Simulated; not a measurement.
# AlN: a test of stability by relaxation and further scans, part 2 of 3

Aim: for AlN, break the symmetry and see whether a relaxation comes back and disturb the structure and relax it again.

DFT PBE, scalar-relativistic, plane waves, PAW. The steps go on from the part before.

## 7. Variant: mp_grid.grid [4, 4, 3]

Input file input.yaml:

```yaml
crystal:
  lattice:
    - [0.0, -2.0352630592, -2.0352630592]
    - [-2.0352630592, 0.0, -2.0352630592]
    - [2.0352630592, 2.0352630592, -4.0705261183]
  atoms:
    - { symbol: Al, position: [0.749994808, 0.7500002843, 0.7499991234] }
    - { symbol: Al, position: [0.2499937872, 0.2500108834, 0.2499987899] }
    - { symbol: "N", position: [0.50000416, 0.4999929576, 0.5000022615] }
    - { symbol: "N", position: [7.2448e-06, 0.9999958748, -1.748e-07] }
basis:
  ecutwfc: 420
kpoints:
  mp_grid: { grid: [4, 4, 3] }
hamiltonian:
  xc: pbe
scf:
  occupations: { method: gaussian, width: 0.05 }
output:
  forces: true
  eigenvalues: true
  stress: true
```

Command:

```bash
$ dft run input.yaml --threads 1 --pin off --max-ram 2560MiB --backend cpu --events-out ev --progress --plain --runs-dir out
```

The program printed (excerpt; [...] marks lines left out):

```text
Warning: the atoms were moved onto the symmetric positions of the space group found under crystal.symmetry.tolerance 1.0e-5 (fractional; no operation is sought that the atoms, as they stand in a round, miss by more than twice it, and no atom is moved by as much as it), and the run uses [...]
Warning: at least one further symmetry operation maps every atom of the structure, as the run holds it, onto an atom to within 2.03e-5 (fractional), and is not used: no operation is sought that the atoms, as the run holds them, miss by more than 2.00e-5, twice crystal.symmetry.tolerance [...]
Warning: 20 further operations each map every atom onto an atom to within the bar at which the run's group was sought, crystal.symmetry.tolerance = 1.0e-5 (fractional) or twice it, and were not used: together with those that the run uses (2 unitary) they do not form a group (the best of [...]
Warning: crystal.symmetry: narrowed to the stabiliser of the k-point mesh — unitary ops 2 → 1; excluded 1 operation that carries a point of the 4×4×3 mesh (shift [0, 0, 0]) off the mesh (the run samples exactly the mesh kpoints.mp_grid names, as under crystal.symmetry.detect: false, and [...]
Warning: RAYON_NUM_THREADS=1 ignored (pool sized by the plan → 1); use --threads N
[...]
SCF iter   1: F=—  HF=-1847.751575 eV  |F-HF|=—  |Δ(HF+E_count)|=         —  Δρ=2.43e-3  dr2=1.24e-3  ethr=1.77e-3  ⟨swp⟩=6.0  Hψ=2033  notcnv=0
[...]
SCF iter   6: F=-1847.751421 eV  HF=-1847.751421 eV  |F-HF|=7.32e-10  |Δ(HF+E_count)|=   2.25e-7  Δρ=5.41e-6  dr2=6.05e-9  ethr=6.25e-10  ⟨swp⟩=5.1  Hψ=1446  notcnv=0
[...]
SCF converged after 6 iterations
Free energy (F): -1847.751421 eV
[...]
E sigma→0 (E₀):  -1847.751421 eV
Fermi energy:    13.176394 eV
[...]
--- Forces (eV/Å), atoms counted from 1 ---
  atom   1  Al     0.00003292    -0.00012417    -0.00020251
  atom   2  Al     0.00020037    -0.00012641    -0.00003072
  atom   3  N     -0.00012277     0.00015063     0.00006072
  atom   4  N     -0.00011048     0.00009983     0.00017250
[...]
--- Stress (GPa, compression-positive) ---
        0.010592      -0.329264       0.337841
       -0.329264       0.010591       0.337840
        0.337841       0.337840       0.019275
  P = ⅓ Tr σ = 0.0135 GPa (0.135 kbar)
--- Band table (eV; the first three rows and the last of 26) ---
  k-point 0: bands = ["-6.3961", "-3.2160", "2.7854", "9.9231", "9.9231", "10.9700", "10.9712", "10.9712", "16.3426", "16.9696", "21.8092", "21.8092"]
[...]
```

It took 1.5 s on 1 thread of Arm Neoverse V1, shared host; peak memory 0.26 GiB.

```
    run     ending   energy change  pressure (GPa)  gap (eV)  force (eV/Å)  cycles     time
 step 6  converged               0             0.0      4.44          0.00       -  2.8 min
variant  converged  +20.5 meV/atom             0.0      4.41          0.00       6    1.5 s
```

Changing the k-point mesh moves the energy by +20.5 meV/atom, and the gap on the mesh goes from 4.44 to 4.41 eV. Sampling errors of the energy have no fixed sign. A gap read on a mesh depends on which points the mesh holds, and a coarse mesh shifts the density too. The variant is not converged in its settings.

## 8. Breaking the symmetry

A zone-boundary wave of random shape, sigma 0.1 Å. Displacements in the unstrained cell, with the mean shift removed:

```
atom  ux (Å)  uy (Å)  uz (Å)
 Al1   0.013  -0.159   0.047
 Al2  -0.013   0.159  -0.047
  N3   0.289  -0.024  -0.142
  N4  -0.289   0.024   0.142
```

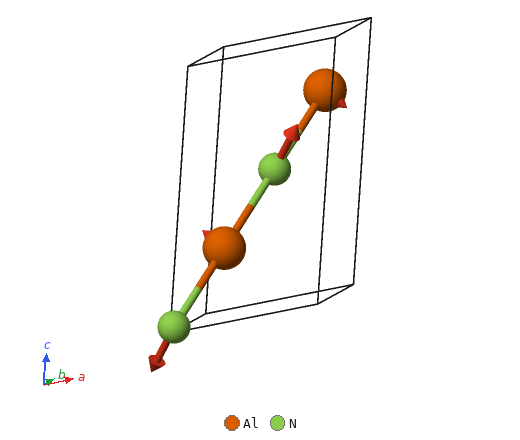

The displacements as arrows, enlarged. Each atom of the cell is drawn once.

## 9. The disturbed cell, one point

Input file input.yaml:

```yaml
crystal:
  lattice:
    - [0.0, -2.0352630592, -2.0352630592]
    - [-2.0352630592, 0.0, -2.0352630592]
    - [2.0352630592, 2.0352630592, -4.0705261183]
  atoms:
    - { symbol: Al, position: [0.804435552, 0.7198616699, 0.7263302968] }
    - { symbol: Al, position: [0.195564448, 0.2801383301, 0.2736697032] }
    - { symbol: "N", position: [0.5619172803, 0.4078623807, 0.549886396] }
    - { symbol: "N", position: [-0.0619172803, 1.0921376193, -0.049886396] }
basis:
  ecutwfc: 420
kpoints:
  mp_grid: { grid: [12, 12, 8] }
hamiltonian:
  xc: pbe
scf:
  occupations: { method: gaussian, width: 0.05 }
output:
  forces: true
  stress: true
  eigenvalues: true
  write_density: true
  write_potential: true
  elf: true
  volumetric_format: npy
```

Command:

```bash
$ dft run input.yaml --threads 1 --pin off --max-ram 2560MiB --backend cpu --events-out ev --progress --plain --runs-dir out
```

The program printed (excerpt; [...] marks lines left out):

```text
Warning: RAYON_NUM_THREADS=1 ignored (pool sized by the plan → 1); use --threads N
[...]
[... 4 set-up lines as earlier in the session ...]
[...]
Crystal: 4 atoms, lattice volume = 33.723 Å³
[...]
  atom   3  N     -5.73576912    -1.44388036     3.94057266
  atom   4  N      6.60980506     2.36391594    -3.31067187
[...]
--- Stress (GPa, compression-positive) ---
       48.819003      -0.587074      -0.456160
       -0.587048      13.434415       2.104262
       -0.456186       2.104272      20.498557
  P = ⅓ Tr σ = 27.5840 GPa (275.840 kbar)
--- Band table (eV; the first three rows and the last of 580) ---
  k-point 0: bands = ["-7.0830", "-2.7029", "2.5843", "8.5061", "8.8758", "10.8187", "11.2594", "12.1794", "14.6641", "17.3701", "20.4285", "21.2312"]
[...]
```

Run time: 33 s. Hardware: 1 thread of Arm Neoverse V1, shared host; peak memory 0.52 GiB.

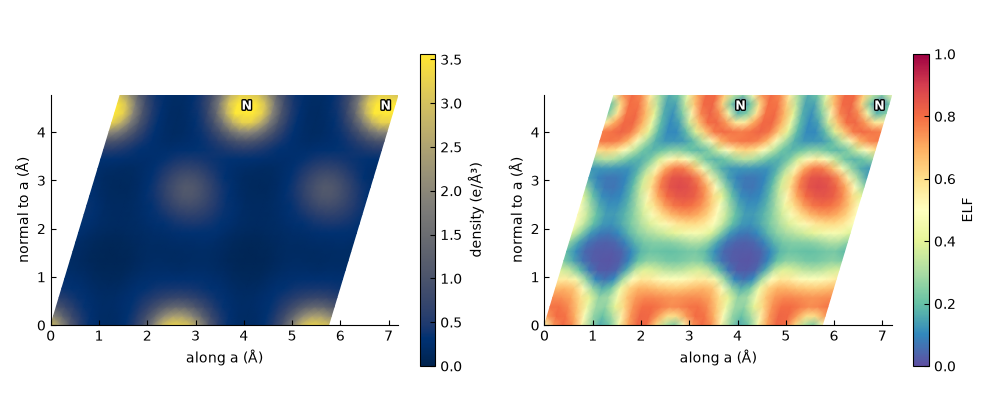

Density (left) and ELF (right) in a lattice plane of the grid's cell (edges 2.88 and 4.99 Å, at 0.092 of the third edge), which holds N. Only atoms in the plane are labelled. Both are smooth fields of the valence electrons: close to the nuclei they are not physical.

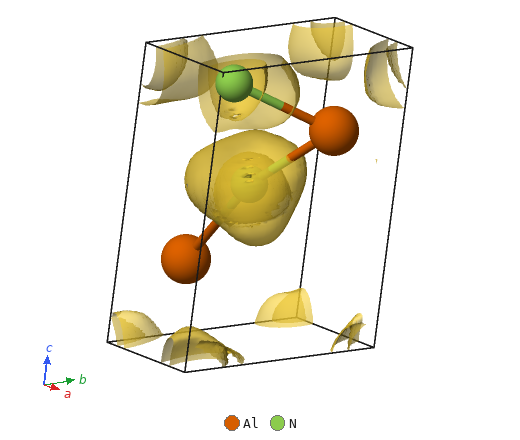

Surface of ELF = 0.78, drawn in one cell.

The highest ELF values outside the cores: 0.89 on the N–Al line, 0.7 Å from N; 0.84 in the shell around N, 0.7 Å from N.

(Part 2 of 3 ends here.)
